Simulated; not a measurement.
# Where Se_Cd puts its levels in the gap of CdSe (F-43m)

Charge states of Se_Cd in CdSe (F-43m), set against the band edges. Model: a cell of 54 host atoms with 1 Cd taken out and 1 Se put in.

Main program and level: unnamed code; place-levels on r2SCAN runs: charge-transition levels and formation energies with image-charge correction and potential alignment at the atomic sites; PAW set soft_1.

## Step 1: The starting structure

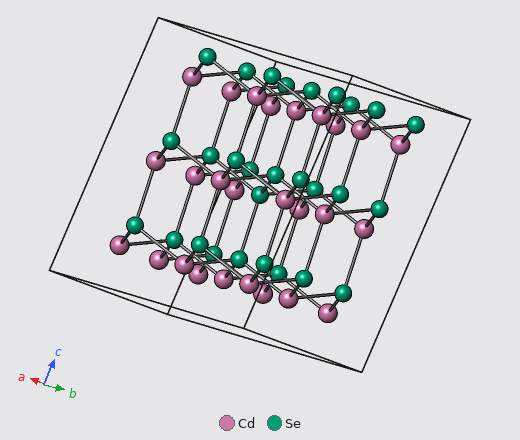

The starting structure, seen from a free direction (cadmium pink, selenium teal).

The cell holds 54 atoms: 26 Cd and 28 Se. Its edges and angles: a = 13.013 Å, b = 13.013 Å, c = 13.013 Å, α = 60.0°, β = 60.0°, γ = 60.0°. It derives from CdSe (space group F-43m). Nearest the centre at fractional (0.333, 0.667, 0.667): Se35 at 0.00 Å, Se30 at 2.66 Å, Se36 at 2.66 Å, Se18 at 2.66 Å, Se34 at 2.66 Å, Cd25 at 4.34 Å, Cd53 at 4.34 Å, Cd21 at 4.34 Å.

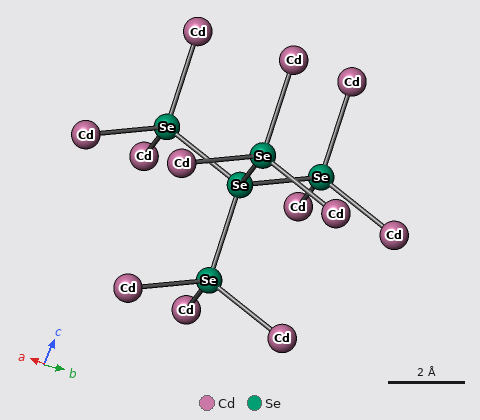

The atoms within 5 Å of the centre.

Structure file:

```xyz
54
Lattice="0.0000 9.2014 9.2014 9.2014 0.0000 9.2014 9.2014 9.2014 0.0000" Properties=species:S:1:pos:R:3 pbc="T T T"
Cd    0.0000    0.0000    0.0000
Se    1.5336    1.5336    1.5336
Cd    3.0671    3.0671    0.0000
Se    4.6007    4.6007    1.5336
Cd    6.1343    6.1343    0.0000
Se    7.6678    7.6678    1.5336
Cd    3.0671    0.0000    3.0671
Se    4.6007    1.5336    4.6007
Cd    6.1343    3.0671    3.0671
Se    7.6678    4.6007    4.6007
Cd    9.2014    6.1343    3.0671
Se   10.7350    7.6678    4.6007
Cd    6.1343    0.0000    6.1343
Se    7.6678    1.5336    7.6678
Cd    9.2014    3.0671    6.1343
Se   10.7350    4.6007    7.6678
Cd   12.2685    6.1343    6.1343
Se   13.8021    7.6678    7.6678
Cd    0.0000    3.0671    3.0671
Se    1.5336    4.6007    4.6007
Cd    3.0671    6.1343    3.0671
Se    4.6007    7.6678    4.6007
Cd    6.1343    9.2014    3.0671
Se    7.6678   10.7350    4.6007
Cd    3.0671    3.0671    6.1343
Se    4.6007    4.6007    7.6678
Cd    6.1343    6.1343    6.1343
Se    7.6678    7.6678    7.6678
Cd    9.2014    9.2014    6.1343
Se   10.7350   10.7350    7.6678
Cd    6.1343    3.0671    9.2014
Se    7.6678    4.6007   10.7350
Cd    9.2014    6.1343    9.2014
Se   10.7350    7.6678   10.7350
Se   12.2685    9.2014    9.2014
Se   13.8021   10.7350   10.7350
Cd    0.0000    6.1343    6.1343
Se    1.5336    7.6678    7.6678
Cd    3.0671    9.2014    6.1343
Se    4.6007   10.7350    7.6678
Cd    6.1343   12.2685    6.1343
Se    7.6678   13.8021    7.6678
Cd    3.0671    6.1343    9.2014
Se    4.6007    7.6678   10.7350
Cd    6.1343    9.2014    9.2014
Se    7.6678   10.7350   10.7350
Cd    9.2014   12.2685    9.2014
Se   10.7350   13.8021   10.7350
Cd    6.1343    6.1343   12.2685
Se    7.6678    7.6678   13.8021
Cd    9.2014    9.2014   12.2685
Se   10.7350   10.7350   13.8021
Cd   12.2685   12.2685   12.2685
Se   13.8021   13.8021   13.8021
```

Known beforehand: the electronic dielectric constant, 8.43, and the static one, 12.20, computed on the host (DFPT, PBEsol, on the r2SCAN cell), and a cell off the functional's own equilibrium shifts the ionic part.

The cell's shortest repeat is 13.0 Å.

## Step 2: What was run first

A transition level is the Fermi level at which two charge states cost the same, so each charge needs its own total energy, at its own relaxed structure.

Random displacements of about 0.05 Å break the site symmetry at the start, so that the relaxation can reach a distorted minimum if there is one. Forces are taken at one point at (¼, ¼, ¼). The cell holds 2 electrons more than the neutral one, with a uniform background that keeps it neutral on the whole.

The sampling was tested on the host first: at the k-points planned (1x1x1 shifted 0.25 0.25 0.25) its energy lies 0.041 eV an atom from the dense-mesh value, so the final energies take a denser sampling.

One of the inputs; charge, spin and start change from state to state.

qm2.relax_smeared/input.yaml reads:

```yaml
crystal:
  lattice:
    - [0.0, 3.06713685, 3.06713685]
    - [3.06713685, 0.0, 3.06713685]
    - [3.06713685, 3.06713685, 0.0]
  atoms:
    - { symbol: Cd, position: [0.0, 0.0, 0.0] }
    - { symbol: Se, position: [0.25, 0.25, 0.25] }
  supercell: [3, 3, 3]
  defects: [{ substitution: { at: 34, symbol: Se } }]
total_charge: -2
basis:
  ecutwfc: 500
  xc_grid: 2
hamiltonian:
  xc: r2scan
  pseudopotentials: { kind: paw, paw: { folder: soft_1 } }
kpoints:
  mp_grid: { grid: [1, 1, 1], shift: [0.25, 0.25, 0.25] }
scf:
  occupations: { method: fermi_dirac, width: 0.01 }
  max_iter: 60
output:
  forces: true
  charged_corrections: { epsilon: 8.43, static_epsilon: 12.2 }
relax:
  f_tol: 0.02
  max_steps: 80
  random_displacement: { amplitude: 0.05, seed: 2543 }
checkpoint:
  write: "../qm2.relax_smeared.run"
  compress: false
  write_wavefunctions: true
  write_every: 100000
```

Started as:

```sh
> dft run input.yaml --threads 32 --pin off --max-ram 56524MiB --backend cuda --events-out ev --progress --plain --runs-dir out --max-vram 78GiB
```

The relaxed structure is kept and the sampling changed to a 2×2×2 shifted mesh.

The run of this state that the levels use, under r2SCAN:

qm2.point/input.yaml reads:

```yaml
crystal:
  checkpoint: "../qm2.relax_smeared.run"
  host: checkpoint
total_charge: -2
basis:
  ecutwfc: 500
  xc_grid: 2
hamiltonian:
  xc: r2scan
  pseudopotentials: { kind: paw, paw: { folder: soft_1 } }
kpoints:
  mp_grid: { grid: [2, 2, 2], shift: [0.5, 0.5, 0.5] }
scf:
  occupations: { method: fermi_dirac, width: 0.01 }
  max_iter: 60
output:
  forces: true
  eigenvalues: true
  charged_corrections:
    epsilon: 8.43
    static_epsilon: 12.2
    defect_position: [0.333333, 0.666667, 0.666667]
  eigenstates: { localisation: true }
  populations: true
  band_densities: [{ bands: [v1, v1] }, { bands: [c1, c1] }]
  write_density: true
  write_potential: true
  volumetric_format: npy
  elf: true
checkpoint:
  read: "../qm2.relax_smeared.run"
  write: "../qm2.point.run"
  compress: false
  write_wavefunctions: false
  write_every: 100000
```

Relaxations under r2SCAN at one point at (¼, ¼, ¼); times on 1 × NVIDIA GB200 with 32 threads of Arm Neoverse V2, shared host:

```csv
charge,moment (μB),occupations,outcome,steps,largest displacement against the far atoms (Å),time
−2,0,fixed,not converged,-,-,5 s
−2,0,fermi-dirac,converged,17,1.85,25 s
−1,1,fixed,converged,17,1.27,40 s
0,0,fixed,converged,11,0.94,18 s
+1,1,fixed,converged,8,0.51,20 s
+2,0,fixed,converged,7,0.31,9.4 s
−2,2,fixed,converged,26,1.27,52 s
```

Single points under r2SCAN at a 2×2×2 shifted mesh; times on 1 × NVIDIA GB200 with 32 threads of Arm Neoverse V2, shared host:

```csv
charge,moment (μB),occupations,outcome,time
−2,0,fermi-dirac,converged,7.2 s
−1,1,fermi-dirac,converged,16 s
0,0,fermi-dirac,converged,7.5 s
+1,1,fermi-dirac,converged,17 s
+2,0,fermi-dirac,converged,7.3 s
−2,2,fermi-dirac,converged,17 s
```

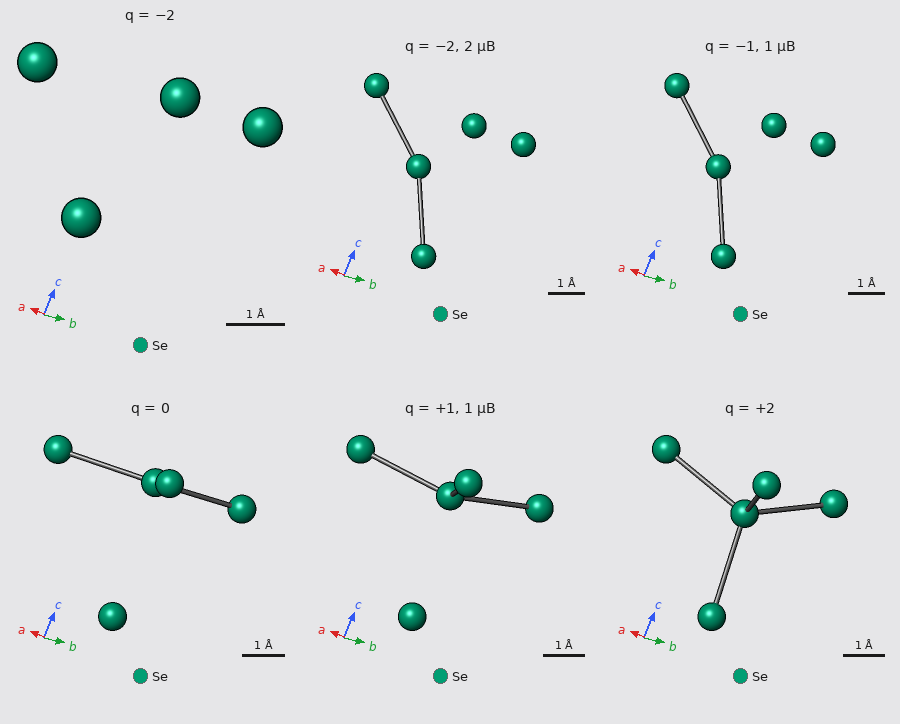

The structures near the centre after relaxation with r2SCAN, by charge. Bonds to atoms that aren't drawn are left out.

Distances (Å) from Se35 to the nearest atoms after relaxation with r2SCAN:

```csv
charge,moment (μB),1.,2.,3.,4.,5.,6.
−2,0,Se 2.55,Cd 2.72,Cd 2.74,Se 2.89,Se 3.64,Se 3.71
−2,2,Se 2.59,Se 2.60,Se 3.09,Se 3.46,Cd 3.50,Cd 3.53
−1,1,Se 2.58,Se 2.59,Se 3.09,Se 3.44,Cd 3.49,Cd 3.52
0,0,Se 2.49,Se 2.63,Se 2.63,Se 3.43,Cd 3.68,Cd 3.68
+1,1,Se 2.44,Se 2.62,Se 2.66,Se 3.11,Cd 4.01,Cd 4.01
+2,0,Se 2.39,Se 2.65,Se 2.66,Se 2.67,Cd 4.33,Cd 4.33
```

## Step 3: Placing the levels, r2SCAN

A charged cell interacts with its images and the background, and its potential has another zero than the host's. place-levels removes the first by a point-charge model, screened by the static dielectric constant since the ions have relaxed around the charge, and the second by comparing potentials at atoms far from the defect.

The host is a run of the defect-free crystal in the same cutoffs, grids and k-points, so that basis and sampling errors cancel in part in the differences. The host is run in a cell of 2 atoms on a matching mesh. Its band edges are searched through the zone by a band path, so the gap is smaller than, or equal to, that on the mesh. Chemical potentials are energies per atom of Cd (hcp) and Se (trigonal (grey) selenium), run with the same functional and cutoff.

levels.point.yaml reads:

```yaml
host:
  run: host.point.run
states: [qm2.point.run, qm1_M1.point.run, q0.point.run, qp1_M1.point.run, qp2.point.run, qm2_M2.point.run]
geometry_from:
  qm2.point.run: qm2.relax_smeared.run
  qm1_M1.point.run: qm1_M1.relax.run
  q0.point.run: q0.relax.run
  qp1_M1.point.run: qp1_M1.relax.run
  qp2.point.run: qp2.relax.run
  qm2_M2.point.run: qm2_M2.relax.run
  host.point.run: host.relax.run
chemical_potentials:
  Cd:
    energy: -8268.253598
    dataset: "<sha256 of the dataset>"
  Se:
    energy: -5478.140172
    dataset: "<sha256 of the dataset>"
epsilon: 8.43
static_epsilon: 12.2
vertical:
  - { from: qm2.point.run, to: qm2.point_neutral.run }
  - { from: qm1_M1.point.run, to: qm1_M1.point_neutral.run }
  - { from: qp1_M1.point.run, to: qp1_M1.point_neutral.run }
  - { from: qp2.point.run, to: qp2.point_neutral.run }
  - { from: qm2_M2.point.run, to: qm2_M2.point_neutral.run }
```

Started as:

```sh
> dft place-levels levels.point.yaml -- --threads 32 --pin off --max-ram 56524MiB --backend cuda --max-vram 78GiB
```

Log:

```text
[... repeated set-up lines and file paths are left out, and long positions are rounded to six places ...]
(+2/+1) 0.000 eV beneath the valence edge, in the valence band
(+1/0) 0.288 eV above the valence edge, 0.742 eV under the conduction edge
(0/-1) 1.348 eV above the valence edge, in the conduction band; not on the lower envelope
(-1/-2) 1.303 eV above the valence edge, in the conduction band; not on the lower envelope
(0/-2) 1.326 eV above the valence edge, in the conduction band: charges between them are lowest nowhere
formation energy of charge +2: +2.817 eV with the Fermi level at the valence edge
formation energy of charge +1: +2.817 eV with the Fermi level at the valence edge
formation energy of charge 0: +3.104 eV with the Fermi level at the valence edge
formation energy of charge -1: +4.453 eV with the Fermi level at the valence edge
formation energy of charge -2: +5.755 eV with the Fermi level at the valence edge
vertical -2 to 0: no energy, since no alignment is typed
  the change from vertical[0].from (qm2.point.run) to vertical[0].to (qm2.point_neutral.run): by its potential at epsilon 8.43 it stands at 0.415 0.725 0.463, with an rms radius of about 3.5 Å (1.4 2.0 2.5 Å across the planes of the cell's vectors); [...]
vertical -1 to 0: no energy, since no alignment is typed
  the change from vertical[1].from (qm1_M1.point.run) to vertical[1].to (qm1_M1.point_neutral.run): by its potential at epsilon 8.43 it stands at 0.363 0.686 0.685, with an rms radius of about 2.3 Å (1.1 1.4 1.5 Å across the planes of the cell's vectors); [...]
vertical +1 to 0: no energy, since no alignment is typed
  the change from vertical[2].from (qp1_M1.point.run) to vertical[2].to (qp1_M1.point_neutral.run): by its potential at epsilon 8.43 it stands at 0.382 0.714 0.663, with an rms radius of about 1.8 Å (0.0 0.0 1.8 Å across the planes of the cell's vectors); [...]
vertical +2 to 0: no energy, since no alignment is typed
  the change from vertical[3].from (qp2.point.run) to vertical[3].to (qp2.point_neutral.run): by its potential at epsilon 8.43 it stands at 0.379 0.712 0.711, with an rms radius of about 2.7 Å (1.6 1.6 1.6 Å across the planes of the cell's vectors); [...]
vertical -2 to 0: no energy, since no alignment is typed
  the change from vertical[4].from (qm2_M2.point.run) to vertical[4].to (qm2_M2.point_neutral.run): by its spins about the atoms it stands at 0.348 0.626 0.627, with an rms radius of about 4.2 Å (2.4 2.4 2.4 Å across the planes of the cell's vectors); [...]
  edges by r2scan, gap 1.029 eV; the host is sampled to repeats of 26.03 Å
  the defect's cells are sampled to repeats of 26.03 Å, like sampling
  charge +2: -368413.9568 eV with its correction of +0.427 eV, at epsilon 12.2, aligned at sites: -0.0803 eV, mean over 19 atomic sites at or beyond 6.51 Å from the host's site at [0.3335, 0.6668, 0.6668] by the defect at [0.3333, 0.6667, 0.6667], with [...]
[...]
of states[5] (qm2_M2.point.run): it parts from the run at its places by a charge that spreads by about 2.4 Å along one vector (1.8 Å or more is wide), by the spins about the atoms, where the cell does not tell a trapped carrier from a band state. [...]
  of vertical[0].from (qm2.point.run): it parts from the run at its places by a charge that spreads by about 2.5 Å along one vector (1.8 Å or more is wide), by its potential at epsilon 8.43, taken for that of held ions (one typed too small widens it), where [...]
  vertical[0].to (qm2.point_neutral.run): levels filled in part (TS 0.007 eV): its energy is of no whole electron's
  of vertical[1].from (qm1_M1.point.run): its sublattices stand up to 0.0098 Å off the host's, which by the two runs' forces adds about -0.02 eV to its energy against the host's, and moves the band edges: relax the crystal first, and build the cells on it; [...]
  vertical[1].to (qm1_M1.point_neutral.run): levels filled in part (TS 0.004 eV): its energy is of no whole electron's
  of vertical[2].from (qp1_M1.point.run): its sublattices stand up to 0.0106 Å off the host's, which by the two runs' forces adds about +0.02 eV to its energy against the host's, and moves the band edges: relax the crystal first, and build the cells on it; [...]
  of vertical[3].from (qp2.point.run): it parts from the run that its charge is read beside by 2 carriers, of which the mean alone is read, by its potential at epsilon 8.43, taken for that of held ions (one typed too small widens it): that is narrow, but one
```

It took 0.6 s on 32 threads of Arm Neoverse V2, shared host.

Under r2SCAN the gap is 1.03 eV, (+2/+1) 0.00, (+1/0) 0.29, (0/−1) 1.35 (outside the gap), (−1/−2) 1.30 (outside the gap) eV.

Levels between the charges placed, in eV above the valence top:

```csv
,gap (eV),(+2/+1),(+1/0),(0/−1),(−1/−2)
r2SCAN,1.03,0.00,0.29,1.35,1.30
```

Corrections by state:

```csv
charge,moment (μB),image terms and alignment (eV),band filling (eV),ε used,"over the lowest of its charge, as the program ranks them, band filling apart (eV)"
+2,0.0,0.427,-,12.20,0.000
+1,1.0,0.071,-,12.20,0.000
0,0.0,0.000,-,-,0.000
−1,1.0,0.219,-,12.20,0.000
−2,0.0,0.673,-,12.20,0.000
−2,2.0,0.602,-,12.20,1.155
```

The charged structures listed were also run neutral, and place-levels reads from each pair, by the potential or the spins, how wide the charge is by which they differ; that can be the carrier of either run.

```csv
charge,rms radius (Å),spread where it is widest against the cell (Å),wide from (Å),reading
+2,2.7,1.59,1.84,narrow
+1,1.8,1.79,1.84,narrow
−1,2.3,1.46,1.84,narrow
−2,3.5,2.54,1.84,wide
```

The neutral runs of these pairs need not share the spin of the lowest neutral state, and very wide values only mean spread over the cell.

From the program's caveats on the states, each cut to its opening words:

- charge +2: it parts from the run that its charge is read beside by 2 carriers, of which the mean alone is read, by its potential at epsilon 8.43, taken for that of held [...]
- charge +2: its alignment with the host at atomic sites is doubtful: the mean over the far sites moves by -0.1036 eV from their farther parts to their nearer, more than [...]
- charge +1 (1 μB): its alignment with the host at atomic sites is doubtful: the mean over the far sites moves by -0.0518 eV from their farther parts to their nearer, more than [...]
- charge +1 (1 μB): its sublattices stand up to 0.0106 Å off the host's, which by the two runs' forces adds about +0.02 eV to its energy against the host's, and moves the band [...]
- charge +1 (1 μB), −1 (1 μB), −2 (2 μB): flagged: stability check not made
- charge 0: its sublattices stand up to 0.0059 Å off the host's, which by the two runs' forces adds about +0.01 eV to its energy against the host's, and moves the band [...]
- charge −1 (1 μB): its sublattices stand up to 0.0098 Å off the host's, which by the two runs' forces adds about -0.02 eV to its energy against the host's, and moves the band [...]
- charge −2: it parts from the run at its places by a charge that spreads by about 2.5 Å along one vector (1.8 Å or more is wide), by its potential at epsilon 8.43, taken [...]
- charge −2: its alignment with the host at atomic sites is doubtful: a part of the defect, Se at [0.4313, 0.8330, 0.3027], stands 3.90 Å off the defect's place or the [...]
- charge −2: its alignment with the host at atomic sites is doubtful: the mean over the far sites moves by +0.0936 eV from their farther parts to their nearer, more than [...]
- charge −2 (2 μB): it parts from the run at its places by a charge that spreads by about 2.4 Å along one vector (1.8 Å or more is wide), by the spins about the atoms, where the [...]
- charge −2 (2 μB): its sublattices stand up to 0.0104 Å off the host's, which by the two runs' forces adds about -0.02 eV to its energy against the host's, and moves the band [...]
- charge −2 (2 μB): its moments are held at its close (magnetization.spin_locking), by a field of 0.486 eV a Bohr magneton, and its energy and levels are of the state that this [...]

The host's formation energy from the elements is -0.759 eV per atom; it sets how far the chemical potentials can move.

(Continued in part 2 of 2.)

[Logs are printed without paths, hosts, clocks, repeated set-up lines and the standing remarks that a program may print on its own settings, such as how far it seeks lower states.]

[Hosts, paths, dates, database ids (printed as entryN), source tags and the programs' standing remarks are cut or masked in the printed files.]

[Where a table of states has a column of steps, it counts the stored structures, which are thinned; the runs took as many ionic steps or more.]

[A defect's name tells the site on which it was built; relaxed atoms can leave that site.]

[For some hosts the program warned that the k-mesh of the response run may be too coarse for force constants and the static dielectric constant; such warnings are not shown here.]
